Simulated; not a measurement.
# The (100) face of rock-salt MgO (16-atom slab): surface electronic structure, part 2 of 2

Aim: the bands that angle-resolved photoemission would see on the (100) face of rock-salt MgO (16-atom slab), and the vacuum level.

DFT, PBEsol, plane-wave PAW, scalar-relativistic; PAW set soft_1.

So far, gap on the k-mesh (eV): step 2 (relaxation) 3.74.

### 3. Layer-resolved bands, DOS and potential

The main run: bands along the zone's path, each state's share in the top and middle regions, the DOS and the planar potential.

input.yaml

```yaml
crystal:
  lattice:
    - [2.9818692963, 0.0, 0.0]
    - [-2.9818692963, 2.9818692963, 0.0]
    - [0.0, 0.0, 30.7595]
  atoms:
    - { symbol: Mg, position: [1.0, 1.0, 0.7390977449] }
    - { symbol: O, position: [1.0, 0.5, 0.740618826] }
    - { symbol: Mg, position: [1.0, 0.5, 0.671470083] }
    - { symbol: O, position: [1.0, 1.0, 0.6711627189] }
    - { symbol: Mg, position: [1.0, 1.0, 0.6027638898] }
    - { symbol: O, position: [1.0, 0.5, 0.6028113732] }
    - { symbol: Mg, position: [1.0, 0.5, 0.534273964] }
    - { symbol: O, position: [1.0, 1.0, 0.534273964] }
    - { symbol: Mg, position: [1.0, 1.0, 0.465726036] }
    - { symbol: O, position: [1.0, 0.5, 0.465726036] }
    - { symbol: Mg, position: [1.0, 0.5, 0.3972361102] }
    - { symbol: O, position: [1.0, 1.0, 0.3971886268] }
    - { symbol: Mg, position: [1.0, 1.0, 0.328529917] }
    - { symbol: O, position: [1.0, 0.5, 0.3288372811] }
    - { symbol: Mg, position: [1.0, 0.5, 0.2609022551] }
    - { symbol: O, position: [1.0, 1.0, 0.259381174] }
kpoints:
  mp_grid: { grid: [12, 12, 1] }
scf:
  occupations: { method: fermi_dirac, width: 0.02 }
  n_extra_bands: 13
hamiltonian:
  xc: pbesol
  pseudopotentials: { kind: paw, paw: { folder: soft_1 }, xc_functional: pbe }
output:
  forces: true
  write_potential: true
  volumetric_format: []
  dos:
    projected: true
    de: 0.05
    e_range: [-30, 12]
    method: { smearing: { sigma: 0.12, scheme: gaussian } }
  eigenstates:
    kpoints:
      - [0.5, 0.0, 0.0]
      - [0.45, 0.0, 0.0]
      - [0.4, 0.0, 0.0]
      - [0.35, 0.0, 0.0]
      - [0.3, 0.0, 0.0]
      - [0.25, 0.0, 0.0]
      # [... 22 more points ...]
      - [0.07142857, 0.07142857, 0.0]
      - [0.03571429, 0.03571429, 0.0]
    e_range: [-8.0, 6.0]
    unfold:
      supercell_matrix: [[1, 0, 0], [0, 1, 0], [0, 0, 1]]
      layers:
        axis: 3
        edges: [0.130663, 0.363036, 0.396521, 0.603479, 0.63714, 0.870659]
```

Started as:

```bash
$ dft run input.yaml --threads 4 --pin off --max-ram 11264MiB --backend cpu --events-out ev --progress --plain --runs-dir out
```

Numbers of over 12 decimals in the logs are rounded to 6 here.

The log of the run:

```text
[...]
Crystal: 16 atoms, lattice volume = 273.499 Å³
Basis set: ecut = 420 eV, 5155 PW (Γ), exchange–correlation on 40×60×432 points (8 copies of the dense FFT grid, shifted against one another)
Bands: 77, of which v1, the nominal top of the filled ones, is band 64 counted from 1 (63 counted from 0)
Symmetry: 16 space group operations
[...]
k-points: 28 of 144
[...]
SCF iter   1: F=—  HF=-19818.172818 eV  |F-HF|=—  |Δ(HF+E_count)|=         —  Δρ=1.17e-1  dr2=4.13e1  ethr=3.10e-3  ⟨swp⟩=11.4  Hψ=11191  notcnv=0  defer=7
[...]
SCF iter  11: F=-19805.862432 eV  HF=-19805.862432 eV  |F-HF|=2.85e-9  |Δ(HF+E_count)|=   1.40e-8  Δρ=1.21e-6  dr2=2.72e-9  ethr=7.81e-11  ⟨swp⟩=12.2  Hψ=15040  notcnv=0
SCF 1 converged in 11 iterations: F = -19805.862432 eV  dr2 = 2.72e-9
[...]
NSCF: frozen V_eff on 30 k-points
[...]
SCF converged after 11 iterations
Free energy (F): -19805.862432 eV
[...]
Internal energy: -19805.862432 eV  (E = F + TS)
E sigma→0 (E₀):  -19805.862432 eV
Fermi energy:    3.841595 eV
[...]
--- Forces (eV/Å), atoms counted from 1 ---
  atom   1  Mg     0.00000000     0.00000000    -0.00929373
  atom   2  O      0.00000000     0.00000000     0.00265962
  atom   3  Mg     0.00000000     0.00000000    -0.01638494
  atom   4  O      0.00000000     0.00000000     0.01831482
  atom   5  Mg     0.00000000    -0.00000000    -0.00108200
  atom   6  O      0.00000000     0.00000000     0.00072316
  atom   7  Mg     0.00000000     0.00000000    -0.00029558
  atom   8  O      0.00000000     0.00000000    -0.00763866
  atom   9  Mg     0.00000000     0.00000000     0.00029558
  atom  10  O      0.00000000     0.00000000     0.00763866
  atom  11  Mg     0.00000000    -0.00000000     0.00108200
  atom  12  O      0.00000000     0.00000000    -0.00072316
  atom  13  Mg     0.00000000     0.00000000     0.01638494
  atom  14  O      0.00000000     0.00000000    -0.01831482
  atom  15  Mg     0.00000000     0.00000000     0.00929373
  atom  16  O      0.00000000     0.00000000    -0.00265962
  max |Σ_I F_I| component: 8.67e-19 eV/Å
--- Band table (eV; the first three rows and the last of 28) ---
  k-point 0: bands = [... 60 lower, 1.8893, 1.8893, 1.9603, 1.9603, 5.6955, 5.7368, 6.9619, 7.3841, ... 9 higher]
  k-point 1: bands = [... 60 lower, 1.7805, 1.8782, 1.9031, 1.9431, 5.8852, 5.9085, 7.1871, 7.5251, ... 9 higher]
  k-point 2: bands = [... 60 lower, 1.7513, 1.7834, 1.8456, 1.8928, 6.3193, 6.3271, 7.7311, 7.9653, ... 9 higher]
  k-point 27: bands = [... 60 lower, 0.5431, 0.5431, 1.3727, 1.3727, 10.5185, 10.5185, 11.0832, 11.0832, ... 9 higher]
```

Elapsed: 31 s, on 4 threads of Arm Neoverse V1, shared host; peak memory 1 GiB; 2 min of CPU time.

Numbers from this step:

| Quantity | Value |
| --- | --- |
| free energy | -19805.8624 eV |
| Fermi energy | 3.842 eV |
| zero of energy | valence-band maximum |
| share of occupied states in no projected shell | 0.018 of the occupied states in the window |
| ionisation potential, upper face | 5.250 eV |
| ionisation potential, lower face | 5.250 eV |

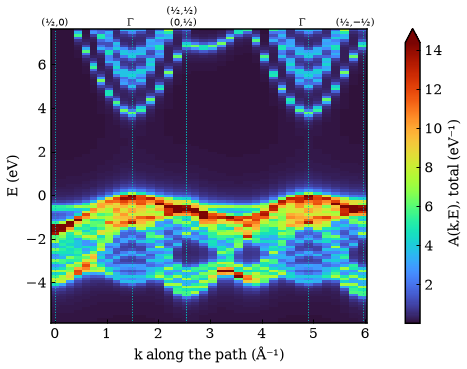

A(k,E), total over k along the path and E. Zero: valence-band maximum.

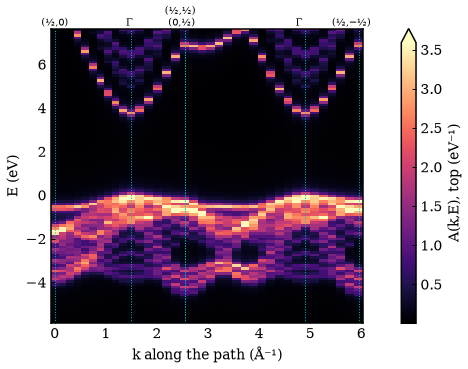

A(k,E), top over k along the path and E. Zero: valence-band maximum.

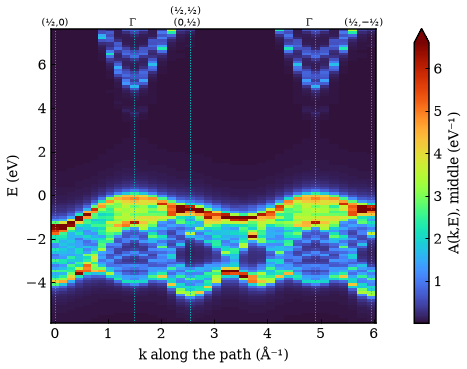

A(k,E), middle over k along the path and E. Zero: valence-band maximum.

Peaks of A(k,E) at the labelled points: for each region the eleven nearest the zero at most, each over 6 % of that point's highest, and the highest may be left out; weight and spread sum the levels within three half widths or 0.3 eV, so near peaks share levels. Peaks of the spectral function, the first 40 of 131 rows:

```csv
point,weight on,E (eV),A (1/eV),weight near the peak,rms spread of levels (eV)
"(½,0)",total,-4,8.019,4,0.102
"(½,0)",total,-3.82,8.374,4,0.102
"(½,0)",total,-3.48,7.602,2,0
"(½,0)",total,-3.04,7.273,2,0
"(½,0)",total,-2.54,7.422,2,0
"(½,0)",total,-2.08,8.204,2,0
"(½,0)",total,-1.7,17.21,10,0.13
"(½,0)",total,-1.44,16.25,10,0.13
"(½,0)",total,-0.58,6.726,2,0
"(½,0)",top,-3.82,2.07,0.747,0.09
"(½,0)",top,-3.48,2.306,0.634,0
"(½,0)",top,-3.04,1.816,0.496,0
"(½,0)",top,-2.54,1.755,0.463,0
"(½,0)",top,-2.08,2.517,0.657,0
"(½,0)",top,-1.7,4.377,2.017,0.116
"(½,0)",top,-0.58,3.192,0.985,0
"(½,0)",middle,-4.02,4.535,1.803,0.092
"(½,0)",middle,-3.48,2.687,0.698,0
"(½,0)",middle,-3.04,2.864,0.796,0
"(½,0)",middle,-2.54,2.594,0.69,0
"(½,0)",middle,-2.08,2.781,0.649,0
"(½,0)",middle,-1.7,6.203,4.456,0.134
"(½,0)",middle,-1.42,8.774,3.426,0.098
Γ,total,-3.72,3.813,2,0.134
Γ,total,-3.28,3.597,1,0
Γ,total,-2.66,3.543,1,0
Γ,total,-1.98,3.809,1,0
Γ,total,-1.28,13.4,7,0.134
Γ,total,-0.98,10.27,7,0.194
Γ,total,-0.72,12.35,7,0.202
Γ,total,-0.44,10.29,8,0.217
Γ,total,-0.2,14.38,9,0.161
Γ,total,-0.06,14.53,7,0.094
Γ,total,3.76,6.182,2,0.021
Γ,top,-3.98,0.445,0.347,0.119
Γ,top,-3.72,0.909,0.347,0.119
Γ,top,-3.28,1.049,0.3,0
Γ,top,-2.66,0.919,0.26,0
Γ,top,-1.98,0.964,0.256,0
Γ,top,-1.18,2.896,1.66,0.137
```

The DOS has structure finer than the step of the table below, so its rows give means over 2 eV, whole bins alone (the curve runs from -18.9 to 9.01 eV). Peaks (eV: height): total -15.7: 20.2, -3.7: 15.6, -0.6: 21.2, 8.3: 6.22; O 2p -3.7: 13.2, -0.6: 20.7; Mg 3s -16.1: 1.15, -3.7: 1.82, 7.7: 1.85, 8.2: 2.00; Mg 3p* 6.5: 2.05, 7.2: 1.84, 8.3: 3.74, 8.8: 3.59; O 2s -15.7: 19.4.

* holds the states left over by the projection beside any projected weight of its own. The DOS by E, zero at the valence-band maximum; means over each step; values in states/eV/cell:

```csv
E (eV),total,O 2p,Mg 3s,Mg 3p*,O 2s
-16,7.92,0.0193,0.719,0.00101,7.14
-14,0.0259,5.2e-5,3.6e-4,0,0.0253
-12,0,0,0,0,0
-10,0,0,0,0,0
-8,0,0,0,0,0
-6,0,0,0,0,0
-4,6.26,5.22,0.806,0.127,0.106
-2,9.97,9.27,0.311,0.298,0.0920
0,7.77,7.59,0.0265,0.152,0.00912
2,0,0,0,0,0
4,0.422,0.0383,0.191,0.147,0.0461
6,1.95,0.149,0.632,1.02,0.147
8,4.45,0.345,1.38,2.51,0.224
```

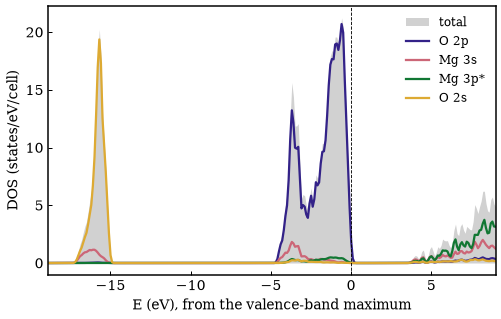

DOS against E.

Simulated valence spectra by photon energy, shown to 13 eV, since a deeper line would dwarf them at some energies; the 100 % can be that line's tail at the edge; this run's widths, added to any smearing of the DOS itself: Gaussian 0.35 eV, Lorentzian 0.2 eV plus 0.08 an eV of depth. Intensity against binding energy, zero at the valence-band maximum; values in % of the maximum within 13 eV:

```csv
binding energy (eV),21.2 eV,150 eV,1253.6 eV,1486.7 eV,5414.7 eV
0,30.4,31.4,30.5,29.9,12.5
2,46.3,46.8,63.2,65.4,46.3
4,29.5,28.6,61.2,67.0,68.7
6,1.38,1.74,7.11,8.12,9.42
8,0.475,1.07,8.16,9.49,11.7
10,0.247,1.34,13.7,16.1,20.2
12,-,2.73,31.3,36.8,46.3
```

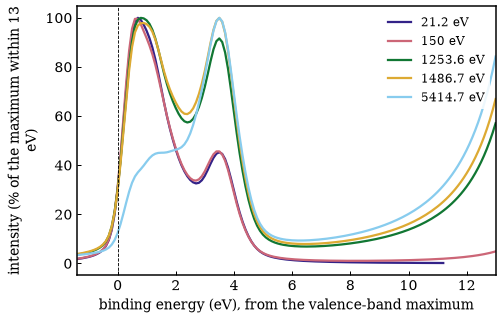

Intensity, plotted against binding energy.

Maxima picked by a test of local sharpness, so broad peaks and shoulders can be missing; peaks within 0.45 eV of a curve's cut are left out. Valence peaks, by row:

```csv
photon energy (eV),binding energy (eV),height (% of the maximum within 13 eV),main shell,its share (%)
21.2,3.469,45.29,O 2p,98.96
21.2,0.6687,100,O 2p,99.94
150,15.62,55.38,O 2s,98.89
150,3.469,45.78,O 2p,93.05
150,0.6187,100,O 2p,99.22
1254,15.72,686.9,O 2s,98.49
1254,3.469,91.64,O 2p,45.21
1254,0.8187,100,O 2p,90.08
1487,15.72,806.8,O 2s,98.42
1487,3.469,100,O 2p,39.68
1487,0.8687,97.92,O 2p,87.46
5415,15.72,1022,O 2s,97.91
5415,3.469,100,Mg 3s,52.62
```

The planar mean, electrostatic potential oscillates, so the rows of the table below give means over windows of 2.14 Å about each position, cut where the curve ends. Its maxima inside the range that stand out by 2 % of the span (Å: eV): 9.1: 2.11, 11.1: 2.24, 13.2: 2.25, 15.4: 2.26, 17.5: 2.25, 19.7: 2.24, 21.6: 2.11. Its minima: 8.0: -16.3, 10.1: -16.5, 12.2: -16.4, 14.4: -16.3, 16.4: -16.3, 18.5: -16.4, 20.6: -16.5, 22.8: -16.3.

From the valence-band maximum. The planar mean, electrostatic potential by z; means over each step:

```csv
z (Å),"planar mean, electrostatic potential (eV)"
1.07,5.25
3.21,5.25
5.35,5.19
7.49,-4.49
9.63,-5.80
11.77,-5.71
13.91,-5.71
16.05,-5.70
18.19,-5.69
20.33,-5.70
22.47,-5.62
24.61,4.67
26.75,5.25
28.89,5.25
```

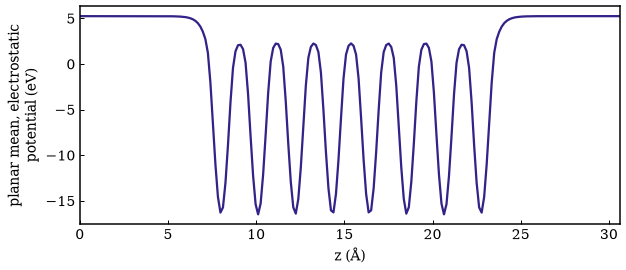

Planar mean, electrostatic potential against z.

The intensity has structure finer than the step of the table below, so its rows give means over 2 eV, whole bins alone (the curve runs from -18.9 to 1.41 eV). Peaks (eV: height): Mg L2,3 -16.2: 42.2, -3.6: 99.9; O K -3.6: 46.7, -0.7: 99.9; O K, E along x -3.5: 47.7, -0.9: 96.6; O K, E along y -3.5: 47.7, -0.9: 96.6; O K, E along z -3.6: 44.8, -0.6: 120.

Shapes are the site's partial DOS without matrix elements, which overweights lines from ligand s bands. The intensity by emission energy less the core level's binding energy, zero at the valence-band maximum; means over each step; values in % of the unpolarised maximum:

```csv
emission energy less the core level's binding energy (eV),"Mg L2,3",O K,"O K, E along x","O K, E along y","O K, E along z"
-16,33.6,0.128,0.125,0.125,0.135
-14,6.55,0.108,0.107,0.107,0.108
-12,1.56,0.136,0.138,0.138,0.133
-10,0.824,0.219,0.223,0.223,0.212
-8,0.760,0.432,0.440,0.440,0.416
-6,2.03,1.47,1.50,1.50,1.41
-4,56.5,26.7,27.5,27.5,25.1
-2,26.6,52.1,53.2,53.2,50.0
0,3.17,42.9,40.8,40.8,47.1
```

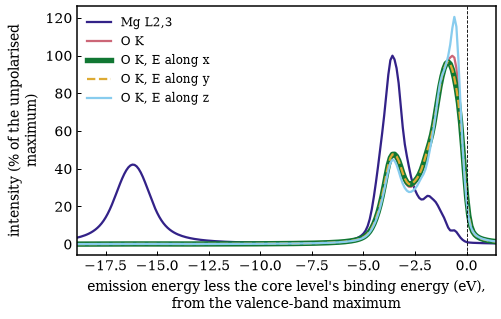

Intensity against emission energy less the core level's binding energy.

Sums over each group's atoms; left-over states aren't shared out by site. Site centres, by row:

```csv
group,element,shell,occupied states,centre of occupied part (eV),centre up to the window's top (eV)
layer 1,Mg,3s,0.4507,-7.512,2.143
layer 1,O,2s,1.864,-15.11,-14.01
layer 1,O,2p,5.51,-1.453,-1.17
layer 2,Mg,3s,0.4844,-8.449,-0.4011
layer 2,O,2s,1.851,-15.55,-14.26
layer 2,O,2p,5.529,-1.943,-1.744
layer 3,Mg,3s,0.4749,-8.63,-1.177
layer 3,O,2s,1.85,-15.49,-14.27
layer 3,O,2p,5.526,-1.882,-1.678
middle,Mg,3s,0.9503,-8.609,-1.038
middle,O,2s,3.699,-15.51,-14.26
middle,O,2p,11.05,-1.893,-1.695
other layers,Mg,3s,1.41,-8.21,0.5161
other layers,O,2s,5.564,-15.39,-14.18
other layers,O,2p,16.57,-1.76,-1.529
```

The spectra weight each projected shell by its atomic cross section (Dirac–Hartree–Slater) and angular factor, for linear light with the analyser at 0° from the polarisation. Broadening, on top of any smearing of the DOS itself: a Gaussian of 0.35 eV and a Lorentzian of 0.2 eV plus 0.08 times the binding energy (full widths), Fermi edge at 77 K. Each atom is damped by exp[−depth/(λ cos θ)], θ = 45° from the normal, λ from the universal curve. Curves are cut 10 eV under the photon energy, above any shell that the free atom's threshold puts out of reach, or at the lower edge of the window: 11.2 eV at 21.2 eV, 18.9 eV at 150 eV, 18.9 eV at 1253.6 eV, 18.9 eV at 1486.7 eV and 18.9 eV at 5414.7 eV. A star in tables and legends marks shells that hold the states left over by the projection (1.8 % of the filled ones), a stand-in for orbitals that the files don't project on. Dipole terms alone, which is rough above 3 keV; no background, satellites or final-state effects.

Share of each shell in the spectrum's area (%), by photon energy:

```csv
shell,21.2 eV,150 eV,1253.6 eV,1486.7 eV,5414.7 eV
Mg 3s,0.4,1.0,4.0,4.3,6.1
O 2s,0.0,37.2,85.2,86.8,91.9
O 2p,99.6,61.6,10.7,8.9,2.0
```

Regions along c: top from 19.6 to 26.8 Å, middle from 12.2 to 18.6 Å.

States with weight above 0.08 nearest the zero at (½,0) of the zone, within the window kept, -4.5 to 7.9 eV (levels that the program groups as degenerate share a row):

```csv
E (eV),"weight, total","weight, top","weight, middle"
-3.48,2.00,0.63,0.70
-3.03,2.00,0.50,0.80
-2.54,2.00,0.46,0.69
-2.09,2.00,0.66,0.65
-1.73,2.00,0.38,1.03
-1.70,2.00,0.70,0.38
-1.59,2.00,0.45,0.59
-1.43,2.00,0.30,1.09
-1.42,2.00,0.18,1.36
-0.59,2.00,0.98,0.02
```

States with weight above 0.08 nearest the zero at Γ of the zone, within the window kept, -4.5 to 7.9 eV (levels that the program groups as degenerate share a row):

```csv
E (eV),"weight, total","weight, top","weight, middle"
-1.30,2.00,0.19,1.30
-1.18,2.00,0.52,0.56
-0.98,2.00,0.61,0.74
-0.72,2.00,0.47,0.84
-0.71,1.00,0.35,0.17
-0.45,2.00,0.38,0.80
-0.22,2.00,0.56,0.80
-0.21,1.00,0.16,0.54
-0.07,2.00,0.81,0.23
0.00,2.00,0.44,0.86
```

States with weight above 0.08 nearest the zero at (0,½) of the zone, within the window kept, -4.5 to 7.9 eV (levels that the program groups as degenerate share a row):

```csv
E (eV),"weight, total","weight, top","weight, middle"
-3.84,2.00,0.60,0.75
-3.46,2.00,0.60,0.56
-1.77,2.00,0.31,1.06
-1.31,2.00,0.57,0.58
-0.89,2.00,0.48,0.87
-0.68,2.00,0.99,0.00
-0.64,2.00,0.00,2.00
-0.63,2.00,0.01,1.06
-0.61,2.00,0.66,0.47
-0.28,2.00,1.00,0.00
```

States with weight above 0.08 nearest the zero at (½,½) of the zone, within the window kept, -4.5 to 7.9 eV (levels that the program groups as degenerate share a row):

```csv
E (eV),"weight, total","weight, top","weight, middle"
-3.84,2.00,0.60,0.75
-3.46,2.00,0.60,0.56
-1.77,2.00,0.31,1.06
-1.31,2.00,0.57,0.58
-0.89,2.00,0.48,0.87
-0.68,2.00,0.99,0.00
-0.64,2.00,0.00,2.00
-0.63,2.00,0.01,1.06
-0.61,2.00,0.66,0.47
-0.28,2.00,1.00,0.00
```

The largest force component on a free atom is 0.018 eV/Å, so the atoms are at rest for these settings too.

### 4. Results

```
ionisation potential          : 5.25 eV
electron affinity (Kohn–Sham) : 1.51 eV
states held at the top        : -0.28 eV at (0,½) (50 % on each face); -0.59 eV at (½,0) (49 % on each face); -0.68 eV at (0,½) (50 % on each face)
```

What this shows: The valence top of the (100) face of rock-salt MgO (16-atom slab) lies 5.25 eV below the vacuum and the lowest empty level 1.51 eV. The gap on the path is direct at Γ. 3 levels of weight over 0.3 between −3.0 and 3.0 eV at the labelled points keep to the outer layers (over 36 % in the top region, under 6 % in the middle), as surface states do (in so thin a slab a quantum-well level with a node in the middle can look the same); of these the nearest to the zero is at -0.28 eV ((0,½)). At 21.2 eV the valence spectrum has its highest listed peaks within 10.8 eV at 0.7 eV (O 2p) and 3.5 eV (O 2p). At 1486.7 eV the valence spectrum has its highest listed peaks within 13 eV at 0.9 eV (O 2p) and 3.5 eV (mixed, O 2p leading), and the deeper O 2s line at 15.7 eV is higher still. The shell named is the one with most of the intensity, cross sections included, not always the one with most states there. The affinity uses the Kohn–Sham gap, which is too small, so the true affinity is lower and the true ionisation potential usually higher.

[Logs are printed without paths, hosts, clocks, repeated set-up lines and the standing remarks that a program may print on its own settings, such as how far it seeks lower states.]

[Hosts, paths, dates, database ids (printed as entryN), source tags and the programs' standing remarks are cut or masked in the printed files.]

[Maps of the electrostatic potential energy from the program leave out the sawtooth potential of an applied field or a dipole correction, so their vacuum need not be flat; work functions include it.]
